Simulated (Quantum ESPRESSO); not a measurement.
# Structure of Ba₂YReO₆

Ba₂YReO₆ (space group Fm3̄m, No. 225); a = 8.315 Å. This is the relaxed structure, by PBEsol in Quantum ESPRESSO.

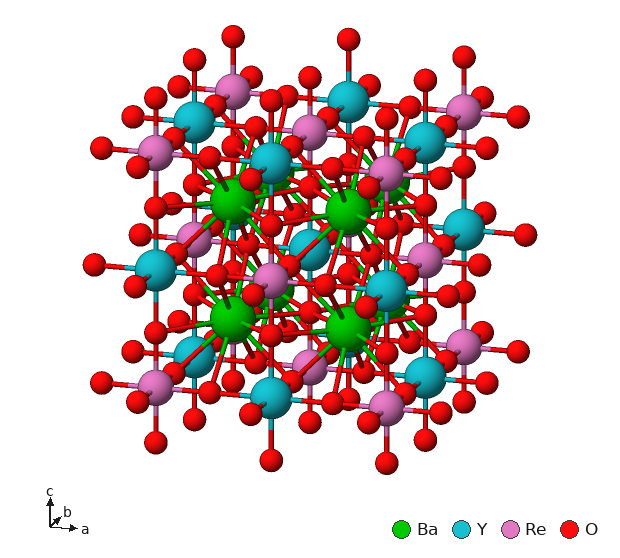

Atoms beyond the cell are drawn where they complete the neighbours of those inside.

**By how many O atoms is Ba surrounded, and in which shape?** Twelve O, at the corners of a cuboctahedron, 2.94 Å away.

**How many O atoms surround each Y, and how are they arranged?** Six O, at the corners of a regular octahedron, 2.21 Å away.

**By how many O atoms is Re surrounded, and in which shape?** Six O, at the corners of a regular octahedron, 1.95 Å away.

**And seen from O: to which atoms is it bound?** To four Ba, one Re and one Y.

The run (Quantum ESPRESSO's pw.x, cell relaxation, PBEsol, Ba2YReO6, 10 atoms, k-mesh 6×6×6, cutoff 1142.9 eV) took 5.8 min on 4 MPI ranks of Arm Neoverse V1, shared host.

[This study's Quantum ESPRESSO runs used version 7.5.]
